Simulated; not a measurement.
# Electron bands of SiC under strain

Moissanite (SiC) (space group P6₃mc, No. 186); a = 3.076 Å and c = 5.048 Å. An LDA calculation by the program (a plane-wave cutoff of 420 eV and 9 × 9 × 4 k-points). Changes of the cell edges count from the unstrained cell. Each panel has its zero at its own valence-band top.

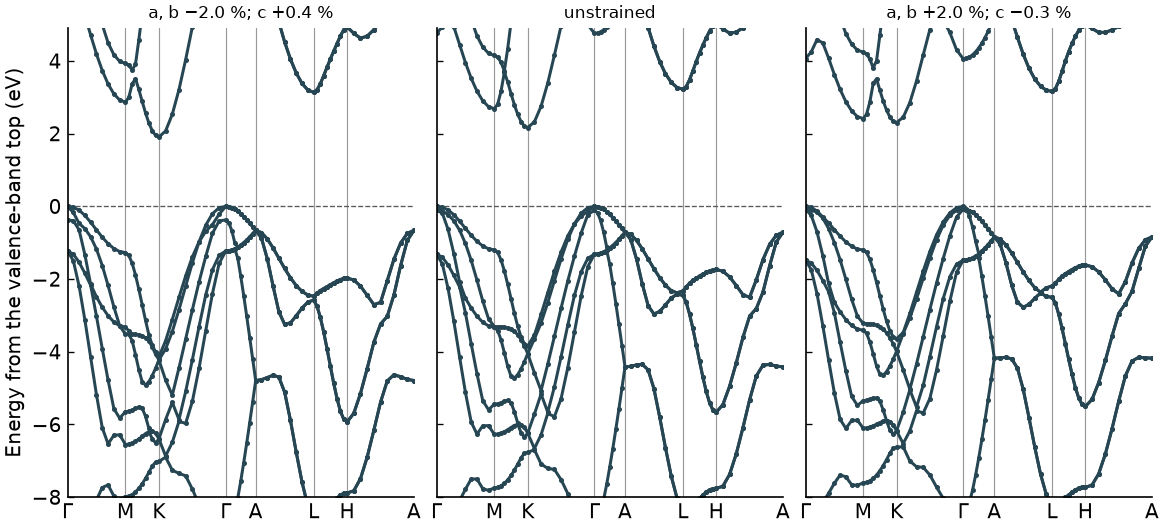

| cell | gap on the path (eV) | smallest vertical gap (eV) | valence top | conduction bottom |
| --- | --- | --- | --- | --- |
| a, b −2.0 %; c +0.4 % | 1.91 | 4.14 | Γ | K |
| unstrained | 2.17 | 3.88 | Γ | K |
| a, b +2.0 %; c −0.3 % | 2.30 | 3.62 | Γ | K |

The gap on this path is largest at a, b +2.0 %; c −0.3 %, 2.30 eV, and smallest at a, b −2.0 %; c +0.4 %, 1.91 eV. LDA as a rule gives too small a gap, so the measured one is probably larger.

What the underlying runs cost (SCF and bands, LDA, SiC, 4 atoms, k-mesh 9×9×4, cutoff 420 eV): 3 runs, 1 to 1.7 s each, on 1 × NVIDIA GB200 (shared by up to 2 runs) with 16 threads of Arm Neoverse V2, shared host.
